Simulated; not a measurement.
# Li₂CrCl₄: which moments are parallel?

Li₂CrCl₄ in the monoclinic space group C2/m. Collinear spins, LDA. Red arrows stand for moments up, blue ones for moments down; the arrows' direction in space is only a way to draw them. Other atoms are drawn small. Thin lines mark a cell that repeats in the calculation.

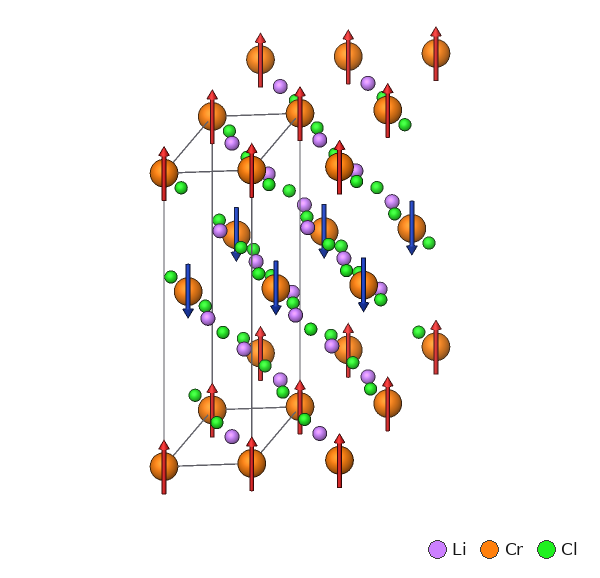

The Cr atoms carry 3.35 μB each, as the program attributes them to the atoms. Counted once each, as many moments point up as down, so the order is antiferromagnetic; the picture shows some atoms more than once. Seen from any one Cr atom, both Cr at 3.80 Å are parallel; of the 4 Cr at 6.31 Å, 2 are parallel and 2 antiparallel. Without a Hubbard U, LDA tends to make the moments of such a compound too small and may leave it a metal where the real one insulates. One run doesn't tell whether another order has a lower energy.

Measured cost: 27 s on 4 threads of Arm Neoverse V1, shared host (SCF, LDA, spin-polarised, Li2CrCl4, 14 atoms, k-mesh 6×3×8, cutoff 420 eV).
